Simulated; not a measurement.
**InSe (P-6m2): a sound gap and some common mistakes**

How do typical input mistakes show in the output? The test case is InSe (P-6m2).

Program: an electronic-structure code. Level of theory: DFT, LDA, plane waves, PAW. Results are calculated unless marked as measured.

**1. Set-up**

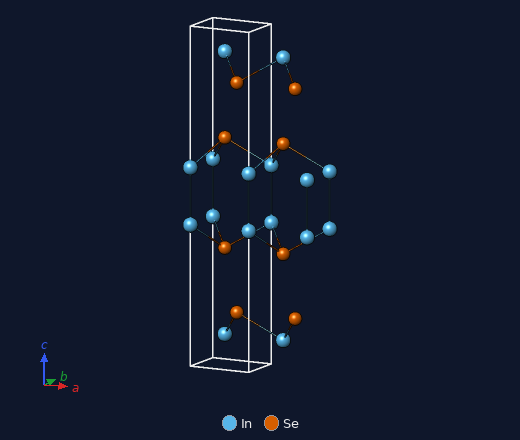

The starting structure, seen slightly off an axis (indium blue, selenium orange). 2×1×1 cells are drawn. Some periodic images of atoms are drawn too.

The structure was relaxed with LDA. The runs that relaxed it are not among those shown. The default PAW set here is soft_2. Its files were made with PBE.

**2. The sound run: LDA bands**

The cheap functional maps the bands first; the places of the edges decide which points the dearer methods must see.

input.yaml reads:

```yaml
crystal:
  lattice:
    - [3.9748709455, 0.0, 0.0]
    - [-1.9874354728, 3.4423392156, 0.0]
    - [0.0, 0.0, 16.2636494814]
  atoms:
    - { symbol: In, position: [0.0, 0.0, 0.5842950809] }
    - { symbol: In, position: [0.0, 0.0, 0.4157049191] }
    - { symbol: In, position: [0.3333333333, 0.6666666667, 0.9156997426] }
    - { symbol: In, position: [0.3333333333, 0.6666666667, 0.0843002574] }
    - { symbol: Se, position: [0.6666666667, 0.3333333333, 0.8378264049] }
    - { symbol: Se, position: [0.6666666667, 0.3333333333, 0.1621735951] }
    - { symbol: Se, position: [0.3333333333, 0.6666666667, 0.6621026916] }
    - { symbol: Se, position: [0.3333333333, 0.6666666667, 0.3378973084] }
kpoints:
  mp_grid: { grid: [6, 6, 2] }
  band_path:
    path:
      - [[0.0, 0.0, 0.0], [0.5, 0.0, 0.0], [0.33333333, 0.33333333, 0.0], [0.0, 0.0, 0.0], [0.0, 0.0, 0.5], [0.5, 0.0, 0.5], [0.33333333, 0.33333333, 0.5], [0.0, 0.0, 0.5]]
      - [[0.5, 0.0, 0.5], [0.5, 0.0, 0.0]]
      - [[0.33333333, 0.33333333, 0.5], [0.33333333, 0.33333333, 0.0]]
    npoints: 10
hamiltonian:
  xc: lda
scf:
  occupations: { method: fermi_dirac, width: 0.02 }
  n_extra_bands: 6
output:
  eigenvalues: true
  forces: true
  stress: true
  write_density: true
  write_potential: true
  elf: true
  volumetric_format: npy
```

Started as:

```
dft run input.yaml --threads 3 --pin off --max-ram 92160MiB --backend cuda --events-out ev --progress --plain --runs-dir out --devices 1 --max-vram 13GiB
```

Numbers of over 12 decimals in the logs are rounded to 6 here.

What it wrote:

```text
scf.n_extra_bands = 6 over 58 filled bands (N_el = 116.0): the run solves 64 bands
GPUs: using 1 of 1 available (devices: 1).
Engine: dft, x86_64-unknown-linux-gnu
Pseudopotentials: kind: paw
Pseudopotential: In, paw, valence charge 13, recommended cutoff 420 eV (normal), In.paw
Pseudopotential: Se, paw, valence charge 16, recommended cutoff 420 eV (normal), Se.paw
Functional definition: SPW92
  exchange = slater_x
  correlation = pw_c
device memory: the entry about to start is reckoned to put 5.3 GiB on a device that reports 38.5 GiB free (of which the cap on the GPU budget leaves the run 13.0 GiB)
GPU FFT provider: cuFFT
GPU libraries: cuBLAS 13.8.2, cuFFT 12.4.0, cuSOLVER 12.3.4
Crystal: 8 atoms, lattice volume = 222.533 Å³
Basis set: ecut = 420 eV, 4387 PW (Γ)
Bands: 64, of which v1, the nominal top of the filled ones, is band 58 counted from 1 (57 counted from 0)
Symmetry: 12 space group operations
Space group: P-6m2 (ITA 187), of the structure as read, at distance tolerance 6.1e-5 Å
k-points: 14 of 72 (time reversal used)
Non-local potential: In, projectors of the file, l = 0: 2, l = 1: 2, l = 2: 2, l = 3: 2
Non-local potential: Se, projectors of the file, l = 0: 2, l = 1: 2, l = 2: 3, l = 3: 1
PAW form: soft (Blöchl's): semilocal exchange-correlation on the pseudo side does not see the compensation charge
PAW frozen core: In, regenerated for the run's functional, and the local potential with it (the file was generated under x = pbe(κ = 0.804, μ = 0.219515), c = pbe(β = 0.066725))
PAW frozen core: Se, regenerated for the run's functional, and the local potential with it (the file was generated under x = pbe(κ = 0.804, μ = 0.219515), c = pbe(β = 0.066725))
PAW one-centre angular grid: In, 590 points (default); XC on 64 Gauss nodes
PAW one-centre angular grid: Se, 590 points (default); XC on 64 Gauss nodes
Initial density: superposition of atomic densities (neutral atoms: chi_scale 0, normalization atom), corrected by the library's trained network
Initial wavefunctions: pseudopotential atomic-orbital guess
GPU buffer pool allocated for 87480 grid points (all kernels)
GPU transforms: local potential and band sums: pruned to the plane-wave sphere, on 25×27×120
Functional: x = slater, c = lda
SCF iter   1: F=—  HF=-43365.519456 eV  |F-HF|=—  |Δ(HF+E_count)|=         —  Δρ=6.89e-3  dr2=1.12e-1  ethr=1.77e-3  ⟨swp⟩=6.1  Hψ=3688  notcnv=0
preconditioner: auto → Resta (q_TF=auto, 2.448 Å⁻¹)  ε∞=3.9  [insulator: Δε(μ)=0.149 eV  Ē_g=12.722 eV  σ=0.020 eV  W_gap=0.95  n_scr=66 (ndim 8)  ℏωp=21.7 eV  f_vac=0.064  D(μ)=0.06/eV (n_scr^D=0)  ε∞_Penn≈3.9]
SCF iter   2: F=—  HF=-43365.491557 eV  |F-HF|=—  |Δ(HF+E_count)|=   2.79e-2  Δρ=2.90e-3  dr2=1.10e-2  ethr=9.64e-5  ⟨swp⟩=3.6  Hψ=1705  notcnv=0  defer=26
SCF iter   3: F=—  HF=-43365.489338 eV  |F-HF|=—  |Δ(HF+E_count)|=   2.22e-3  Δρ=8.66e-4  dr2=1.24e-3  ethr=9.44e-6  ⟨swp⟩=2.0  Hψ=1414  notcnv=0  defer=26
SCF iter   4: F=—  HF=-43365.489372 eV  |F-HF|=—  |Δ(HF+E_count)|=   3.43e-5  Δρ=2.07e-4  dr2=1.01e-4  ethr=1.07e-6  ⟨swp⟩=2.0  Hψ=1060  notcnv=0  defer=26
SCF iter   5: F=—  HF=-43365.488962 eV  |F-HF|=—  |Δ(HF+E_count)|=   4.10e-4  Δρ=4.73e-5  dr2=5.37e-6  ethr=8.72e-8  ⟨swp⟩=2.0  Hψ=1602  notcnv=0  defer=26
SCF iter   6: F=—  HF=-43365.489260 eV  |F-HF|=—  |Δ(HF+E_count)|=   2.98e-4  Δρ=1.00e-5  dr2=3.80e-7  ethr=4.63e-9  ⟨swp⟩=2.0  Hψ=1626  notcnv=0  defer=26
SCF iter   7: F=-43365.489260 eV  HF=-43365.489260 eV  |F-HF|=3.00e-8  |Δ(HF+E_count)|=   5.39e-8  Δρ=4.36e-6  dr2=7.81e-8  ethr=8.62e-11  ⟨swp⟩=13.4  Hψ=7558  notcnv=0
SCF 1 converged in 7 iterations: F = -43365.489260 eV  dr2 = 7.81e-8
[...]
device memory: the entry about to start is reckoned to put 4.5 GiB on a device that reports 38.2 GiB free (of which the cap on the GPU budget leaves the run 13.0 GiB)
NSCF: frozen V_eff on 93 k-points
SCF converged after 7 iterations
Free energy (F): -43365.489260 eV
Harris-Foulkes:  -43365.489260 eV  (|F-HF|=3.00e-8)
Internal energy: -43365.489180 eV  (E = F + TS)
E sigma→0 (E₀):  -43365.489220 eV
Entropy (-TS):   -0.000080 eV (-0.010 meV/atom)
Fermi energy:    7.801258 eV
--- Per-component energies (eV) ---
  E_band       = -1801.246468
  E_kinetic    = 1453.701126
  E_local      = -15472.615674  (includes V_loc(G=0)·N_el)
  E_nonlocal   = -875.679740
  E_hartree    = 7126.320166
  E_xc         = -1268.831714
  E_vxc        = -798.801838  (∫ρ·V_xc dr)
  E_paw        = -23370.256087  (= ΣΔE_a)
  E_vpaw       = -360.506409  (= ΣTr[D̂ρ^β])
  E_aug_tail   = -0.002296  (compensation charges beyond the density's cutoff)
  E_ewald      = -10968.132557
  E_core_change = 10.007595  (= ΣΔE_core)
  E_smearing   = -0.000080  (= −TS)
  E_closure    = 0.000000  (closes the sum)
  Σ components = -43365.489260   (vs F -43365.489260, Δ=0.00e0)
--- Forces (eV/Å), atoms counted from 1 ---
  atom   1  In     0.00000000    -0.00000000     0.00014344
  atom   2  In     0.00000000    -0.00000000    -0.00014344
  atom   3  In     0.00000000     0.00000000    -0.00015612
  atom   4  In     0.00000000     0.00000000     0.00015612
  atom   5  Se    -0.00000000     0.00000000    -0.00055278
  atom   6  Se    -0.00000000     0.00000000     0.00055278
  atom   7  Se    -0.00000000     0.00000000     0.00056687
  atom   8  Se    -0.00000000     0.00000000    -0.00056687
  max |Σ_I F_I| component: 1.39e-17 eV/Å
--- Stress (GPa, compression-positive) ---
       -0.003131       0.000000       0.000000
        0.000000      -0.003131      -0.000000
        0.000000      -0.000000      -0.013454
  P = ⅓ Tr σ = -0.0066 GPa (-0.066 kbar)
--- Band table (eV; the first three rows and the last of 14) ---
  k-point 0: bands = [... 54 lower, 6.4115, 6.5012, 6.5012, 7.7155, 7.8870, 9.4134, 9.6114, 9.6844, ... 2 higher]
  k-point 1: bands = [... 54 lower, 6.4669, 6.4669, 6.6103, 6.6579, 8.8028, 8.9060, 9.6688, 9.6972, ... 2 higher]
  k-point 2: bands = [... 54 lower, 6.1197, 6.2528, 6.4411, 7.4406, 9.2184, 9.7717, 10.2098, 10.3595, ... 2 higher]
  k-point 13: bands = [... 54 lower, 5.0572, 5.4396, 5.6484, 6.0677, 9.0641, 9.4090, 9.9001, 10.2316, ... 2 higher]
```

Wall time 15 s (1 × NVIDIA H100 80GB HBM3 (shared by 6 runs) with 3 threads of AMD EPYC 7R13 (Zen 3), shared host); peak memory 1 GiB.

This step gave:

| Item | Value |
| --- | --- |
| pressure | -0.006572 GPa |
| filled bands | 58 |
| gap | 0.1715 eV |
| valence top at | Γ |
| conduction bottom at | Γ |
| least direct gap | 0.1715 eV |

The gap is direct, at Γ.

**3. Faulty input 1**

input.yaml, the sections that differ from step 2:

```yaml
kpoints:
  mp_grid: { grid: [6, 6, 2] }
  band_path:
    path:
      - [0.0, 0.0, 0.0]
      - [0.5, 0.0, 0.0]
      - [0.33333333, 0.33333333, 0.0]
      - [0.0, 0.0, 0.5]
      - [0.5, 0.0, 0.5]
      - [0.33333333, 0.33333333, 0.5]
    npoints: 1
scf:
  occupations: { method: fermi_dirac, width: 0.02 }
  n_extra_bands: 6
  max_iter: 60
output:
  eigenvalues: true
  forces: true
  stress: true
basis:
  ecutwfc: 100
# crystal, hamiltonian: as in step 2
```

What it wrote:

```text
Warning: basis.ecutwfc = 100 eV is below the records' recommended 420 eV, and the density's cutoff is lower with it unless basis.ecutrho_ratio is high enough to keep the records' density cutoff: compare with a run at a higher cutoff
[...]
GPUs: using 1 of 1 available (devices: 1).
[...]
GPU FFT provider: cuFFT
GPU libraries: cuBLAS 13.8.2, cuFFT 12.4.0, cuSOLVER 12.3.4
Crystal: 8 atoms, lattice volume = 222.533 Å³
Basis set: ecut = 100 eV, 525 PW (Γ)
Bands: 64, of which v1, the nominal top of the filled ones, is band 58 counted from 1 (57 counted from 0)
Symmetry: 12 space group operations
[...]
k-points: 14 of 72 (time reversal used)
[...]
GPU buffer pool allocated for 12150 grid points (all kernels)
[...]
SCF iter   1: F=—  HF=-42463.822115 eV  |F-HF|=—  |Δ(HF+E_count)|=         —  Δρ=7.18e-1  dr2=9.79e2  ethr=1.77e-3  ⟨swp⟩=6.1  Hψ=3635  notcnv=0
[...]
SCF iter  15: F=-41896.753626 eV  HF=-41896.753626 eV  |F-HF|=1.80e-8  |Δ(HF+E_count)|=   2.19e-8  Δρ=1.28e-6  dr2=1.91e-8  ethr=8.62e-11  ⟨swp⟩=8.1  Hψ=3099  notcnv=0
SCF 1 converged in 15 iterations: F = -41896.753626 eV  dr2 = 1.91e-8
[...]
NSCF: frozen V_eff on 6 k-points
SCF converged after 15 iterations
Free energy (F): -41896.753626 eV
[...]
Internal energy: -41896.739171 eV  (E = F + TS)
E sigma→0 (E₀):  -41896.746398 eV
Entropy (-TS):   -0.014455 eV (-1.807 meV/atom)
Fermi energy:    5.736891 eV
[...]
--- Forces (eV/Å), atoms counted from 1 ---
  atom   1  In    -0.00000000     0.00000000    -5.66451402
  atom   2  In    -0.00000000     0.00000000     5.66451402
  atom   3  In    -0.00000000     0.00000000     6.31519353
  atom   4  In    -0.00000000     0.00000000    -6.31519353
  atom   5  Se     0.00000000    -0.00000000     1.98491875
  atom   6  Se     0.00000000    -0.00000000    -1.98491875
  atom   7  Se     0.00000000    -0.00000000    -4.76225667
  atom   8  Se     0.00000000    -0.00000000     4.76225667
  max |Σ_I F_I| component: 1.11e-16 eV/Å
--- Stress (GPa, compression-positive) ---
       -2.052266       0.000000       0.000000
       -0.000000      -2.052266      -0.000000
        0.000000      -0.000000      -6.373561
  P = ⅓ Tr σ = -3.4927 GPa (-34.927 kbar)
--- Band table (eV; the first three rows and the last of 14) ---
  k-point 0: bands = [... 54 lower, 5.7261, 5.7261, 5.8235, 5.8235, 6.3419, 6.4913, 7.2590, 7.4037, ... 2 higher]
  k-point 1: bands = [... 54 lower, 6.0556, 6.0556, 6.2246, 6.2246, 6.5898, 6.9007, 7.3891, 7.4610, ... 2 higher]
  k-point 2: bands = [... 54 lower, 5.6001, 5.8378, 6.0029, 6.0115, 6.1703, 6.3948, 8.2265, 8.3706, ... 2 higher]
  k-point 13: bands = [... 54 lower, 4.1918, 4.3547, 4.7183, 4.9646, 5.4836, 5.6000, 9.9111, 9.9186, ... 2 higher]
```

Wall time 10 s (1 × NVIDIA H100 80GB HBM3 (shared by 6 runs) with 3 threads); peak memory 0.96 GiB; 8.5 s of CPU time.

It printed:

```
Fermi energy     : 5.737 eV
pressure         : -3.493 GPa
gap              : -0.8419 eV
least direct gap : 0.04890 eV
```

Q: What is the fault?

The run ended normally, though the input holds a fault or crude settings.

The fault: cutoff far too low. The basis can't hold the pseudo-orbitals, so levels and energy are far off. The gap by band count reads -0.84 eV (the bands overlap) against 0.17 eV.

[end of part 1 of 2]

[Paths, hosts, dates, memory and timing lines, banners, echoed tables and standing remarks are left out of the program output.]

[Logs are printed without paths, hosts, clocks, repeated set-up lines and the standing remarks that a program may print on its own settings, such as how far it seeks lower states.]

[Runs of the session that timed out or met a known fault of the program may be left out.]

[Cells called generated may have been cut or substituted from an entry of the Crystallography Open Database or the Materials Project.]

[Hosts, paths, dates, database ids (printed as entryN), source tags and the programs' standing remarks are cut or masked in the printed files.]
